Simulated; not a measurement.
**Run report: Ge3H, geometry relaxation (part 1 of 2)**

- system: Ge3H (slab, 8 atoms in the cell)
- method: DFT PBEsol, scalar-relativistic, plane waves, PAW, no spin polarisation

The structure derives from an entry of the Crystallography Open Database. The input holds or restrains some coordinates. Forces given for the steps count only the free coordinates. It belongs to a series of runs on one base structure; here: H2 put at a hollow Ge-Ge site. Figures and captions count atoms from 1; the log counts them from 0 in places.

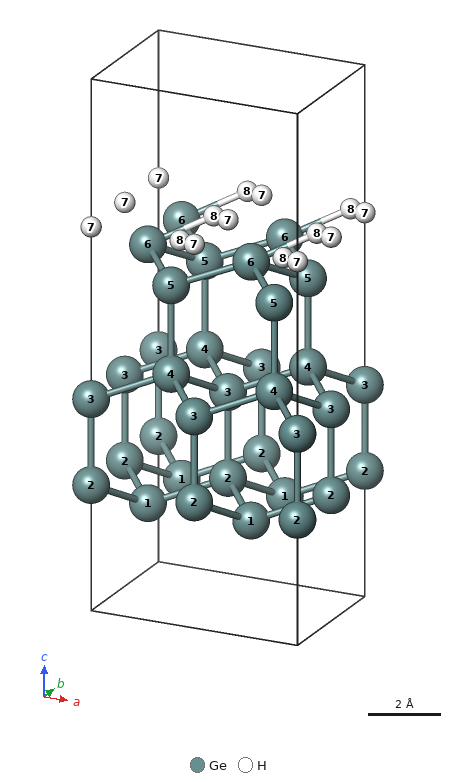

Figure 1. The structure as given in the input (ball-and-stick view of the 2 × 2 repeat of the cell, with the vacuum cut short, seen slightly off an axis; atoms are numbered from 1 in the order of the input). An atom can appear more than once, as a periodic image.

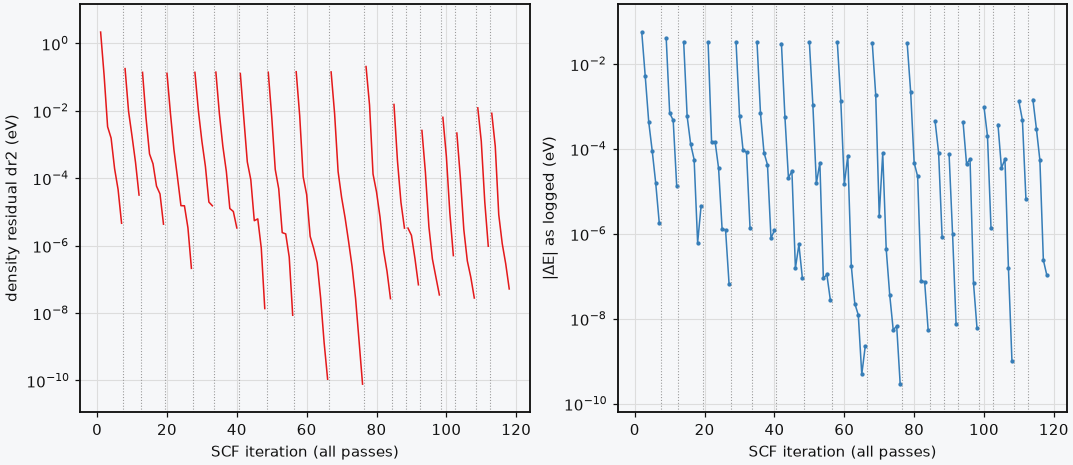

Figure 2. Convergence of the self-consistent field: density residual dr2 and size of the energy change against the SCF iteration. The dotted lines part the SCF passes of the relaxation: geometry steps, rejected trials and re-solves on a re-selected basis. The 18 passes take 4 to 10 iterations each, 118 in all.

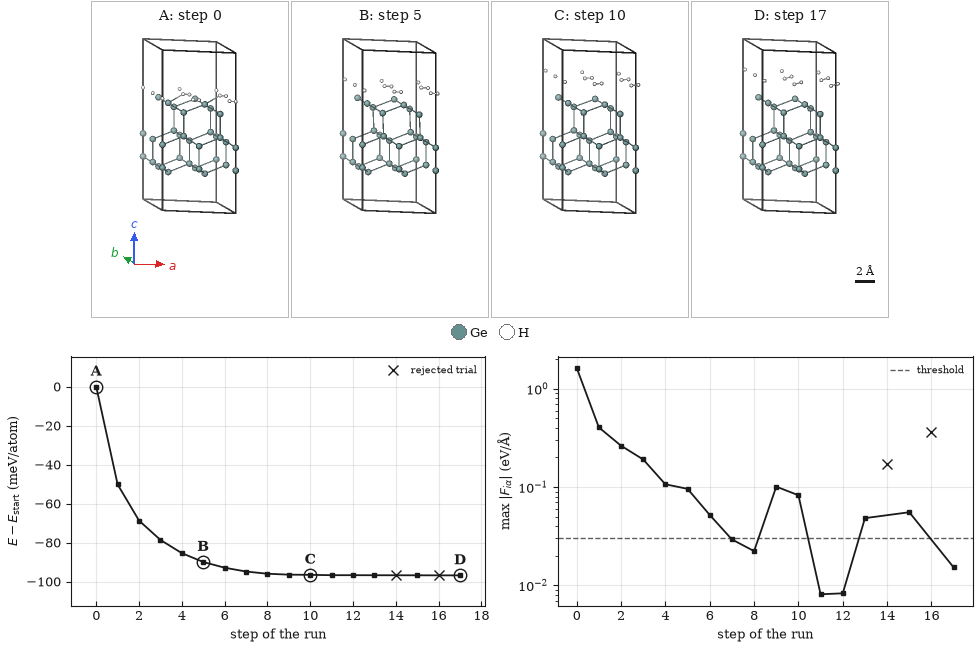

Figure 3. Frames of the restrained relaxation (ball-and-stick view of the 2 × 2 repeat of the cell, with the vacuum cut short, seen slightly off an axis) above the curves, on which the letters mark them (the first geometry is step 0 here and step 1 in the log).

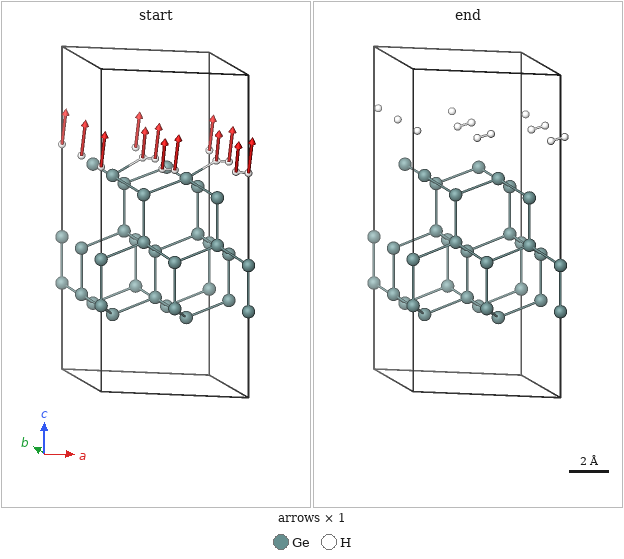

Figure 4. Before (left) and after (right) the restrained relaxation, at one scale (ball-and-stick view of the 2 × 2 repeat of the cell, with the vacuum cut short, seen slightly off an axis). The red arrows give the displacements, at true length. H7 moves most: 2.00 Å. Largest moves by element: H 2.00 Å, Ge 0.04 Å. The cell stays as it was. Distances before and after: Ge6–H8 2.017 → 3.107 Å, H7–H8 0.750 → 0.762 Å, Ge4–Ge5 2.531 → 2.526 Å. Over 17 geometry steps the energy falls by 96.8 meV per atom. Largest force component: 1.6 eV/Å at the start, 0.015 eV/Å at the end. The line search rejected the trial steps at points 14, 16 (counted from 0) and went back. (Atoms are counted from 1 in the order of the input.)

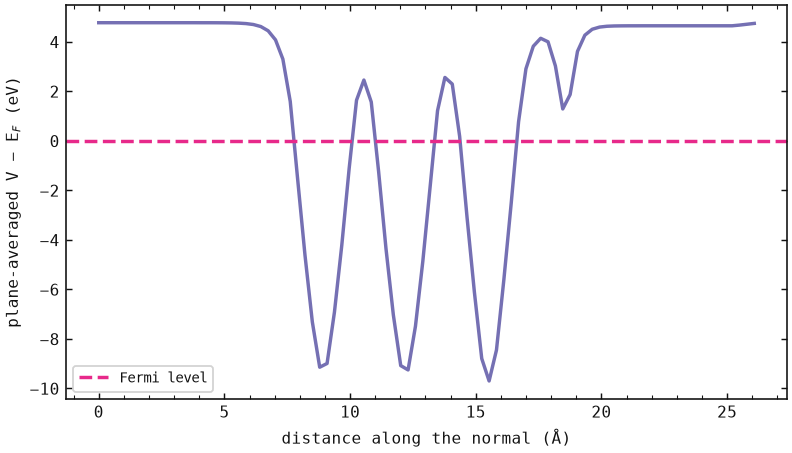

Figure 5. Plane average of the electrostatic potential energy of an electron across the cell, from the Fermi level. The vacuum level lies 4.65 eV above the Fermi level on the upper side and 4.77 eV on the lower.

The input that produced these results follows, with the program's output.

**The input**
```yaml
crystal:
  lattice:
    - [4.0133694125, 0.0, 0.0]
    - [-2.0066847062, 3.475679866, 0.0]
    - [0.0, 0.0, 26.3730304074]
  atoms:
    - { symbol: Ge, position: [0.3333333333, 0.6666666667, 0.3222989496] }
    - { symbol: Ge, position: [0.0, 0.0, 0.3533619556] }
    - { symbol: Ge, position: [0.0, 0.0, 0.4465509735] }
    - { symbol: Ge, position: [0.6666666667, 0.3333333333, 0.4775620895] }
    - { symbol: Ge, position: [0.6666666667, 0.3333333333, 0.5735282237] }
    - { symbol: Ge, position: [0.3333333333, 0.6666666667, 0.6028842597] }
    - { symbol: H, position: [0.0, 0.0, 0.6332182785] }
    - { symbol: H, position: [-0.1553616503, 0.0520091205, 0.6332182785] }
basis:
  ecutwfc: 420
kpoints:
  mp_grid: { grid: [9, 9, 1] }
hamiltonian:
  xc: pbesol
scf:
  occupations: { method: gaussian, width: 0.1 }
output:
  forces: true
  eigenvalues: true
relax:
  adjacent_minimum: "off"
  f_tol: 0.03
  max_steps: 70
  constraints: [{ sites: [0, 1, 2] }]
efield:
  axis: 3
  dipole_correction: true
  ramp_width: 0.04
```

Run as:
```bash
dft run input.yaml --threads 4 --pin off --max-ram 10240MiB --backend cpu --events-out ev --progress --plain --runs-dir out
```

**The program's output**
```
Engine: dft, x86_64-unknown-linux-gnu
Pseudopotentials: kind: paw
Pseudopotential: Ge, paw, valence charge 14, recommended cutoff 420 eV (normal), Ge.paw
Pseudopotential: H, paw, valence charge 1, recommended cutoff 420 eV (normal), H.paw
Functional definition: PBEsol
  exchange = pbesol_x
  correlation = pbesol_c
Crystal: 8 atoms, lattice volume = 367.882 Å³
Basis set: ecut = 420 eV, 7265 PW (Γ), exchange–correlation on 54×54×360 points (8 copies of the dense FFT grid, shifted against one another)
Bands: 52, of which v1, the nominal top of the filled ones, is band 43 counted from 1 (42 counted from 0)
Symmetry: 1 space group operations
Space group: P1 (ITA 1), of the structure as read, at distance tolerance 7.2e-5 Å
k-points: 41 of 81 (time reversal used)
Non-local potential: Ge, projectors of the file, l = 0: 2, l = 1: 2, l = 2: 3, l = 3: 1
Non-local potential: H, projectors of the file, l = 0: 2, l = 1: 1
PAW form: soft (Blöchl's): semilocal exchange-correlation on the pseudo side does not see the compensation charge
PAW frozen core: Ge, regenerated for the run's functional, and the local potential with it (the file was generated under x = pbe(κ = 0.804, μ = 0.2195149727645171), c = pbe(β = 0.06672455060314922))
PAW one-centre angular grid: Ge, 590 points (default); XC on 64 Gauss nodes
PAW one-centre angular grid: H, 110 points (default); XC on 64 Gauss nodes
Initial density: superposition of atomic densities (neutral atoms: chi_scale 0, normalization atom), corrected by the library's trained network
Initial wavefunctions: pseudopotential atomic-orbital guess
Functional: x = pbesol(κ = 0.804, μ = 0.12345679012345678), c = pbesol(β = 0.046)
SCF iter   1: F=—  HF=-25549.532988 eV  |F-HF|=—  |Δ(HF+E_count)|=         —  Δρ=5.63e-3  dr2=2.16e0  ethr=1.77e-3  p=0.063 e·Å  D=3.11e-2 V/Å  ΔV_dip=-0.82 eV  dr2_dipole=1.09e0  V_vac-E_F(+/−)=4.03/4.85 eV  ⟨swp⟩=7.0  Hψ=8194  notcnv=0  defer=3
efield: sawtooth ramp at fractional position 0.9578 (placed from the atoms, in the widest stretch of the axis that holds none; the zero of the levels goes with the place), width 0.0400; the density the first Hamiltonian is built on has a dipole p = 0.063 e·Å; the dipole correction subtracts the counter field D = 3.11e-2 V/Å, which shifts the + side's vacuum level by -0.82 eV against the − side's; the planar-averaged density in the ramp window peaks in size at 1.7e-5 e/Å³
preconditioner: auto → LDOS  [metal: Δε(μ)=0.040 eV  Ē_g=21.821 eV  σ=0.100 eV  W_gap=0.22  n_scr=70 (ndim 8)  ℏωp=18.0 eV  f_vac=0.584  D(μ)=3.90/eV (n_scr^D=10)  β→1.0]
SCF iter   2: F=—  HF=-25549.476705 eV  |F-HF|=—  |Δ(HF+E_count)|=   5.63e-2  Δρ=1.81e-3  dr2=1.12e-1  ethr=1.77e-3  p=0.013 e·Å  D=6.54e-3 V/Å  ΔV_dip=-0.17 eV  dr2_dipole=4.79e-2  V_vac-E_F(+/−)=4.52/4.69 eV  ⟨swp⟩=2.0  Hψ=2644  notcnv=0  defer=128
SCF iter   3: F=—  HF=-25549.471606 eV  |F-HF|=—  |Δ(HF+E_count)|=   5.10e-3  Δρ=5.77e-4  dr2=3.36e-3  ethr=1.30e-4  p=0.023 e·Å  D=1.12e-2 V/Å  ΔV_dip=-0.29 eV  dr2_dipole=7.91e-4  V_vac-E_F(+/−)=4.43/4.72 eV  ⟨swp⟩=2.0  Hψ=2220  notcnv=0  defer=128
SCF iter   4: F=—  HF=-25549.471176 eV  |F-HF|=—  |Δ(HF+E_count)|=   4.30e-4  Δρ=2.40e-4  dr2=1.55e-3  ethr=3.91e-6  p=0.022 e·Å  D=1.08e-2 V/Å  ΔV_dip=-0.29 eV  dr2_dipole=4.69e-4  V_vac-E_F(+/−)=4.42/4.71 eV  ⟨swp⟩=2.0  Hψ=3606  notcnv=0  defer=128
SCF iter   5: F=—  HF=-25549.471087 eV  |F-HF|=—  |Δ(HF+E_count)|=   8.88e-5  Δρ=9.46e-5  dr2=1.92e-4  ethr=1.80e-6  p=0.022 e·Å  D=1.07e-2 V/Å  ΔV_dip=-0.28 eV  dr2_dipole=2.75e-6  V_vac-E_F(+/−)=4.42/4.70 eV  ⟨swp⟩=2.9  Hψ=3784  notcnv=0  defer=128
SCF iter   6: F=—  HF=-25549.471072 eV  |F-HF|=—  |Δ(HF+E_count)|=   1.56e-5  Δρ=4.32e-5  dr2=4.63e-5  ethr=2.23e-7  p=0.022 e·Å  D=1.08e-2 V/Å  ΔV_dip=-0.29 eV  dr2_dipole=7.31e-6  V_vac-E_F(+/−)=4.42/4.70 eV  ⟨swp⟩=2.0  Hψ=2801  notcnv=0  defer=128
SCF iter   7: F=-25549.471065 eV  HF=-25549.471070 eV  |F-HF|=4.60e-6  |Δ(HF+E_count)|=   1.84e-6  Δρ=1.87e-5  dr2=4.61e-6  ethr=2.62e-8  p=0.022 e·Å  D=1.08e-2 V/Å  ΔV_dip=-0.29 eV  dr2_dipole=5.46e-7  V_vac-E_F(+/−)=4.42/4.70 eV  ⟨swp⟩=12.9  Hψ=8709  notcnv=0
SCF 1 converged in 7 iterations: F = -25549.471065 eV  dr2 = 4.61e-6
  greatest PAW one-centre occupation: 0.998 electrons in one spin orbital (limit 2), on the Ge atom at site 5 (counted from 0), in its partial waves of l = 2
relax step   1: F+E_penalty+E_count = -25549.47106532 eV  Δ(F+E_penalty+E_count) = +0.000e0 eV  max|allowed force component| = 1.635e0 eV/Å  Δτ_max = 0.0000 Å  (7 SCF iters, dr2 threshold 2.25e-5 eV, accepted)
Initial density: handed on by an earlier stage of this run
Initial wavefunctions: those handed on with the density
iter 1 solved again at ethr=2.04e-4 eV; its pass at ethr=3.10e-3 eV (dr2=1.75e-1 eV) is discarded
SCF iter   1: F=—  HF=-25549.914410 eV  |F-HF|=—  |Δ(HF+E_count)|=         —  Δρ=8.92e-3  dr2=1.78e-1  ethr=2.04e-4  p=0.022 e·Å  D=1.08e-2 V/Å  ΔV_dip=-0.29 eV  dr2_dipole=4.26e-3  V_vac-E_F(+/−)=4.40/4.68 eV  ⟨swp⟩=1.1  Hψ=7262  notcnv=0  defer=127
efield: sawtooth ramp at fractional position 0.9578 (handed on by an earlier solve), width 0.0400; the density the first Hamiltonian is built on has a dipole p = 0.022 e·Å; the dipole correction subtracts the counter field D = 1.08e-2 V/Å, which shifts the + side's vacuum level by -0.29 eV against the − side's; the planar-averaged density in the ramp window peaks in size at 1.5e-5 e/Å³
preconditioner: auto → LDOS  [metal: Δε(μ)=0.014 eV  Ē_g=21.900 eV  σ=0.100 eV  W_gap=0.08  n_scr=70 (ndim 8)  ℏωp=18.0 eV  f_vac=0.584  D(μ)=4.65/eV (n_scr^D=12)  β→1.0]
SCF iter   2: F=—  HF=-25549.873634 eV  |F-HF|=—  |Δ(HF+E_count)|=   4.08e-2  Δρ=1.38e-3  dr2=9.63e-3  ethr=2.04e-4  p=0.014 e·Å  D=7.02e-3 V/Å  ΔV_dip=-0.19 eV  dr2_dipole=5.24e-5  V_vac-E_F(+/−)=4.50/4.68 eV  ⟨swp⟩=2.0  Hψ=2728  notcnv=0  defer=127
SCF iter   3: F=—  HF=-25549.872940 eV  |F-HF|=—  |Δ(HF+E_count)|=   6.93e-4  Δρ=4.91e-4  dr2=1.75e-3  ethr=1.12e-5  p=0.017 e·Å  D=8.21e-3 V/Å  ΔV_dip=-0.22 eV  dr2_dipole=1.03e-4  V_vac-E_F(+/−)=4.46/4.68 eV  ⟨swp⟩=2.0  Hψ=3563  notcnv=0  defer=130
SCF iter   4: F=—  HF=-25549.872468 eV  |F-HF|=—  |Δ(HF+E_count)|=   4.72e-4  Δρ=1.35e-4  dr2=2.91e-4  ethr=2.04e-6  p=0.017 e·Å  D=8.43e-3 V/Å  ΔV_dip=-0.22 eV  dr2_dipole=9.72e-5  V_vac-E_F(+/−)=4.46/4.68 eV  ⟨swp⟩=2.0  Hψ=3517  notcnv=0  defer=143
SCF iter   5: F=-25549.872420 eV  HF=-25549.872454 eV  |F-HF|=3.47e-5  |Δ(HF+E_count)|=   1.37e-5  Δρ=6.14e-5  dr2=3.16e-5  ethr=1.16e-7  p=0.017 e·Å  D=8.42e-3 V/Å  ΔV_dip=-0.22 eV  dr2_dipole=5.24e-6  V_vac-E_F(+/−)=4.46/4.68 eV  ⟨swp⟩=10.9  Hψ=10417  notcnv=0
SCF 2 converged in 5 iterations: F = -25549.872420 eV  dr2 = 3.16e-5
relax step   2: F+E_penalty+E_count = -25549.87241963 eV  Δ(F+E_penalty+E_count) = -4.014e-1 eV  max|allowed force component| = 4.048e-1 eV/Å  Δτ_max = 0.1947 Å  (5 SCF iters, dr2 threshold 1.00e-4 eV, accepted)
[... from here on the SCF iterations and repeated set-up lines of each step are left out, up to the last step ...]
SCF 3 converged in 7 iterations: F = -25550.020570 eV  dr2 = 4.32e-6
relax step   3: F+E_penalty+E_count = -25550.02057035 eV  Δ(F+E_penalty+E_count) = -1.482e-1 eV  max|allowed force component| = 2.635e-1 eV/Å  Δτ_max = 0.1948 Å  (7 SCF iters, dr2 threshold 1.02e-5 eV, accepted)
SCF 4 converged in 8 iterations: F = -25550.099892 eV  dr2 = 2.12e-7
relax step   4: F+E_penalty+E_count = -25550.09989183 eV  Δ(F+E_penalty+E_count) = -7.932e-2 eV  max|allowed force component| = 1.909e-1 eV/Å  Δτ_max = 0.1950 Å  (8 SCF iters, dr2 threshold 4.34e-6 eV, accepted)
SCF 5 converged in 6 iterations: F = -25550.154182 eV  dr2 = 1.52e-5
relax step   5: F+E_penalty+E_count = -25550.15418203 eV  Δ(F+E_penalty+E_count) = -5.429e-2 eV  max|allowed force component| = 1.067e-1 eV/Å  Δτ_max = 0.1950 Å  (6 SCF iters, dr2 threshold 1.54e-5 eV, accepted)
SCF 6 converged in 7 iterations: F = -25550.190475 eV  dr2 = 3.34e-6
relax step   6: F+E_penalty+E_count = -25550.19047466 eV  Δ(F+E_penalty+E_count) = -3.629e-2 eV  max|allowed force component| = 9.591e-2 eV/Å  Δτ_max = 0.2000 Å  (7 SCF iters, dr2 threshold 3.56e-6 eV, accepted)
SCF 7 converged in 8 iterations: F = -25550.213900 eV  dr2 = 1.36e-8
relax step   7: F+E_penalty+E_count = -25550.21389983 eV  Δ(F+E_penalty+E_count) = -2.343e-2 eV  max|allowed force component| = 5.201e-2 eV/Å  Δτ_max = 0.2000 Å  (8 SCF iters, dr2 threshold 2.87e-6 eV, accepted)
SCF 8 converged in 8 iterations: F = -25550.229634 eV  dr2 = 8.61e-9
relax step   8: F+E_penalty+E_count = -25550.22963448 eV  Δ(F+E_penalty+E_count) = -1.573e-2 eV  max|allowed force component| = 2.930e-2 eV/Å  Δτ_max = 0.2000 Å  (8 SCF iters, accepted)
SCF 9 converged in 10 iterations: F = -25550.238660 eV  dr2 = 1.09e-10
relax step   9: F+E_penalty+E_count = -25550.23865957 eV  Δ(F+E_penalty+E_count) = -9.025e-3 eV  max|allowed force component| = 2.229e-2 eV/Å  Δτ_max = 0.1933 Å  (10 SCF iters, accepted)
SCF 10 converged in 10 iterations: F = -25550.242447 eV  dr2 = 7.78e-11
relax step  10: F+E_penalty+E_count = -25550.24244651 eV  Δ(F+E_penalty+E_count) = -3.787e-3 eV  max|allowed force component| = 1.010e-1 eV/Å  Δτ_max = 0.1949 Å  (10 SCF iters, accepted)
SCF 11 converged in 8 iterations: F = -25550.243255 eV  dr2 = 2.67e-8
relax step  11: F+E_penalty+E_count = -25550.24325518 eV  Δ(F+E_penalty+E_count) = -8.087e-4 eV  max|allowed force component| = 8.256e-2 eV/Å  Δτ_max = 0.1950 Å  (8 SCF iters, dr2 threshold 5.90e-6 eV, accepted)
SCF 12 converged in 4 iterations: F = -25550.244640 eV  dr2 = 3.30e-6
relax step  12: F+E_penalty+E_count = -25550.24464014 eV  Δ(F+E_penalty+E_count) = -1.385e-3 eV  max|allowed force component| = 8.109e-3 eV/Å  Δτ_max = 0.0331 Å  (4 SCF iters, dr2 threshold 4.55e-6 eV, accepted)
SCF 13 converged in 4 iterations: F = -25550.244643 eV  dr2 = 6.88e-8
relax step  13: F+E_penalty+E_count = -25550.24464282 eV  Δ(F+E_penalty+E_count) = -2.681e-6 eV  max|allowed force component| = 8.288e-3 eV/Å  Δτ_max = 0.0000 Å  (4 SCF iters, accepted)
SCF 14 converged in 6 iterations: F = -25550.244807 eV  dr2 = 3.44e-8
relax step  14: F+E_penalty+E_count = -25550.24480728 eV  Δ(F+E_penalty+E_count) = -1.645e-4 eV  max|allowed force component| = 4.826e-2 eV/Å  Δτ_max = 0.0404 Å  (6 SCF iters, accepted)
SCF 15 converged in 4 iterations: F = -25550.244806 eV  dr2 = 5.06e-7
relax step  15: F+E_penalty+E_count = -25550.24480593 eV  Δ(F+E_penalty+E_count) = +1.355e-6 eV  max|allowed force component| = 1.707e-1 eV/Å  Δτ_max = 0.0680 Å  (4 SCF iters, dr2 threshold 2.33e-6 eV, rejected (line search))
SCF 16 converged in 6 iterations: F = -25550.245090 eV  dr2 = 2.79e-8
relax step  16: F+E_penalty+E_count = -25550.24508958 eV  Δ(F+E_penalty+E_count) = -2.823e-4 eV  max|allowed force component| = 5.545e-2 eV/Å  Δτ_max = 0.0331 Å  (6 SCF iters, accepted)
SCF 17 converged in 4 iterations: F = -25550.243553 eV  dr2 = 9.60e-7
relax step  17: F+E_penalty+E_count = -25550.24355296 eV  Δ(F+E_penalty+E_count) = +1.537e-3 eV  max|allowed force component| = 3.653e-1 eV/Å  Δτ_max = 0.0975 Å  (4 SCF iters, dr2 threshold 3.07e-6 eV, rejected (line search))
```

Cost: the PBEsol relaxation behind this (8 atoms in its input) took 14 min (wall time) on 4 threads of AMD EPYC 7571, with a peak memory of 1.2 GiB. The host was shared with other jobs. The program was a development build.
